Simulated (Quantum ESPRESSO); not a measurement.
# C (Diamond): phonons by level of theory, part 2 of 2

How much do the vibrations of C (Diamond) move from one level of theory to another?

Quantum ESPRESSO 7.5; DFT LDA, scalar-relativistic, plane waves, PseudoDojo norm-conserving pseudopotentials.

So far, highest optical zone-centre mode (no LO-TO term) (cm⁻¹): step 6 (modes with the sum rule) 1322; step 10 (PBE PseudoDojo norm-conserving, cell volume +3.0 %) 1290.

### 13. Self-consistent run for the response, PBEsol, PseudoDojo NC

The input, scf.in:

```
&control
   calculation = 'scf'
   prefix = 'x'
   outdir = './tmp'
   pseudo_dir = './pseudo'
   tprnfor = .true.
   tstress = .true.
/
&system
   ibrav = 0
   nat = 2
   ntyp = 1
   ecutwfc = 82.0
   occupations = 'fixed'
   nbnd = 6
/
&electrons
   conv_thr = 1.0d-12
   mixing_beta = 0.7
   electron_maxstep = 100
/
ATOMIC_SPECIES
 C      12.0110  C.upf
CELL_PARAMETERS angstrom
     0.000000000    1.779191130    1.779191130
     1.779191130    0.000000000    1.779191130
     1.779191130    1.779191130    0.000000000
ATOMIC_POSITIONS crystal
 C      0.000000000   0.000000000   0.000000000
 C      0.250000000   0.250000000   0.250000000
K_POINTS automatic
 10 10 10 0 0 0
```

The run is started by

```
$ OMP_NUM_THREADS=1 mpirun -n 4 pw.x -nk 4 -in scf.in > scf.out
```

It took 3.3 s on 4 MPI ranks of Intel Xeon at 2.70GHz, shared host.

Numbers from this step:

- pressure: -0.2180 GPa
- gap on the k-mesh: 4.094 eV

### 14. Linear response at Γ, PBEsol, PseudoDojo NC

It starts from a fresh copy of the ground state of step 13.

The input, ph.in:

```
phonons
&inputph
   prefix = 'x'
   outdir = './tmp'
   fildyn = 'g.dyn'
   tr2_ph = 1.0d-18
   epsil = .true.
/
0.000000000000 0.000000000000 0.000000000000
```

The run is started by

```
$ OMP_NUM_THREADS=1 mpirun -n 4 ph.x -nk 4 -in ph.in > ph.out
```

The job ended after 24 s (4 MPI ranks).

Read from the output:

* miss of the charge sum rule: 0.0027 e
* largest acoustic frequency at the zone centre before the sum rule: -9.52 cm⁻¹
* highest optical zone-centre mode (no LO-TO term): 1305 cm⁻¹
* lowest optical zone-centre mode: 1305 cm⁻¹
* mean high-frequency dielectric constant: 5.808

Born charge (rows field, columns displacement), before the sum rule (e), principal values of the symmetric part by kind of site:

```csv
atom,atoms with these values,low,middle,high,mean
C1,2,-0.0014,-0.0014,-0.0014,-0.0014
```

In full for C1:

```
-0.0014  0.0000  0.0000
 0.0000 -0.0014  0.0000
 0.0000  0.0000 -0.0014
```

The acoustic modes at Γ come out as far as 9.5 cm⁻¹ from zero, where they should vanish, a small numerical error; the Born charges miss their sum rule by 0.0027 e, which is good.

### 15. Modes with the sum rule, PBEsol, PseudoDojo NC

The input, dynmat.in:

```
&input
   fildyn = 'g.dyn'
   asr = 'simple'
   fileig = 'dynmat.eig'
   lperm = .true.
/
```

The run is started by

```
$ dynmat.x -in dynmat.in > dynmat.out
```

Wall time 0.7 s (1 thread).

Unit eigenvectors of the mass-weighted matrix after the sum rule; no LO-TO term. Modes at Γ:

```csv
mode,frequency (cm⁻¹),symmetry
1,0.0,acoustic
2,0.0,acoustic
3,0.0,acoustic
4,1305.4,T2g
5,1305.4,T2g
6,1305.4,T2g
```

With PBEsol and PseudoDojo NC the highest optical mode lies at 1305 cm⁻¹, -1.3 % from the first level, in a cell 1.8 % larger.

### 16. Check by a frozen phonon, PBEsol, PseudoDojo NC

The input, frozen.in:

```
&control
   calculation = 'scf'
   prefix = 'x'
   outdir = './tmp'
   pseudo_dir = './pseudo'
   tprnfor = .true.
/
&system
   ibrav = 0
   nat = 2
   ntyp = 1
   ecutwfc = 82.0
   occupations = 'fixed'
   nbnd = 6
/
&electrons
   conv_thr = 1.0d-11
   mixing_beta = 0.7
   electron_maxstep = 100
/
ATOMIC_SPECIES
 C      12.0110  C.upf
CELL_PARAMETERS angstrom
     0.000000000    1.779191130    1.779191130
     1.779191130    0.000000000    1.779191130
     1.779191130    1.779191130    0.000000000
ATOMIC_POSITIONS crystal
 C     -0.004215399   0.004215399   0.004215399
 C      0.254215399   0.245784601   0.245784601
K_POINTS automatic
 10 10 10 0 0 0
```

The run is started by

```
$ OMP_NUM_THREADS=1 mpirun -n 4 pw.x -nk 4 -in frozen.in > frozen.out
```

It took 8.2 s on 4 MPI ranks; 31 s of CPU time.

Read from the output:

```
gap on the k-mesh              : 3.614 eV
frequency from the forces      : 1304 cm⁻¹
frequency from linear response : 1305 cm⁻¹
```

The forces give 1304.1 cm⁻¹ against 1305.4 cm⁻¹ from linear response after the sum rule.

### 17. All levels side by side

Simple sum rule. Levels:

```csv
functional,potentials,ecutwfc (Ry),k mesh,volume (Å³/atom),pressure (GPa),gap (eV),optical mode 1 (cm⁻¹),optical mode 2 (cm⁻¹),optical mode 3 (cm⁻¹),mean ε∞,CPU time (s)
LDA,PseudoDojo norm-conserving,82,10x10x10,5.534,-0.24,4.239,1322,1322,1322,5.715,82.5
PBE,PseudoDojo norm-conserving,82,10x10x10,5.699,-0.2,4.218,1290,1290,1290,5.785,96.1
PBEsol,PseudoDojo norm-conserving,82,10x10x10,5.632,-0.22,4.094,1305,1305,1305,5.808,104.4
```

### 18. Outcome

```json
{
  "space group after relaxation": "Fd-3m",
  "volume per atom": "5.53 Å³",
  "gap on the k-mesh": "4.24 eV",
  "highest optical zone-centre mode (no LO-TO term)": "1322 cm⁻¹",
  "mean high-frequency dielectric constant": "5.71",
  "imaginary optical modes at the zone centre, first level (no q mesh in this session)": "none",
  "highest listed optical mode, LDA with PseudoDojo NC": "1322 cm⁻¹",
  "highest listed optical mode, PBE with PseudoDojo NC": "1290 cm⁻¹",
  "highest listed optical mode, PBEsol with PseudoDojo NC": "1305 cm⁻¹"
}
```

**Reading.** Counted from their means, the levels span 2.9 % in volume and 2.4 % in the highest listed mode. Levels with a larger cell give a softer mode. At the LDA level the optical modes of C (Diamond) at the zone centre lie at 1322 cm⁻¹. These are harmonic frequencies at zero temperature: anharmonic shifts and linewidths and thermal expansion are left out.

Calculation against experiment:

```
                                      quantity  measured  LDA PseudoDojo norm-conserving, Quantum ESPRESSO  PBE PseudoDojo norm-conserving, Quantum ESPRESSO  PBEsol PseudoDojo norm-conserving, Quantum ESPRESSO
                        lattice constant a (Å)     3.567                                    3.538 (-0.8 %)                                    3.572 (+0.1 %)                                       3.558 (-0.2 %)
Raman mode, first-order diamond Raman … (cm⁻¹)    1332.9                                     1322 (-0.8 %)                                     1290 (-3.2 %)                                        1305 (-2.1 %)
```

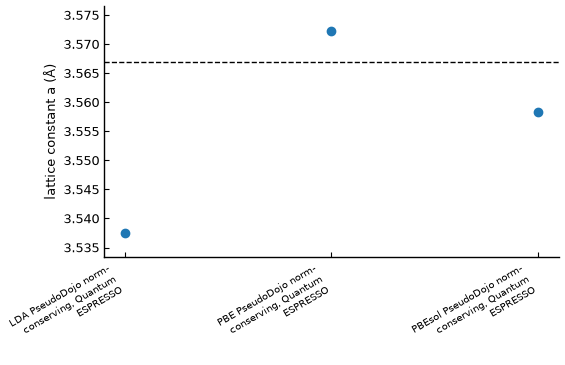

The lattice constant a by level; the dashed line is the measured value.

Measured values from pmc:9553866 (2022) and pmc:7655941 (2020).

**Verdict.** The lattice constant a is off by -0.8 % at LDA PseudoDojo norm-conserving, Quantum ESPRESSO: fair agreement. Of the levels listed, nearest comes PBE PseudoDojo norm-conserving, Quantum ESPRESSO (+0.1 %). The Raman mode is off by -0.8 % at LDA PseudoDojo norm-conserving, Quantum ESPRESSO: good agreement. The grades are ours: good and fair within 0.7 and 1.5 % for the lattice constant a and 3 and 7 % for the Raman mode. 1 further measured lines are left out: they lack a usable label, or no computed mode of their label or degeneracy could be paired (by label, or within 15 % without labels). Zero-point motion and thermal expansion are not in the computed lattice constants and Raman mode.

[Host names and launcher messages were left out of these logs when they were recorded.]

[Logs are printed without paths, hosts, clocks, repeated set-up lines and the standing remarks that a program may print on its own settings, such as how far it seeks lower states.]

[Hosts, paths, dates, database ids (printed as entryN), source tags and the programs' standing remarks are cut or masked in the printed files.]
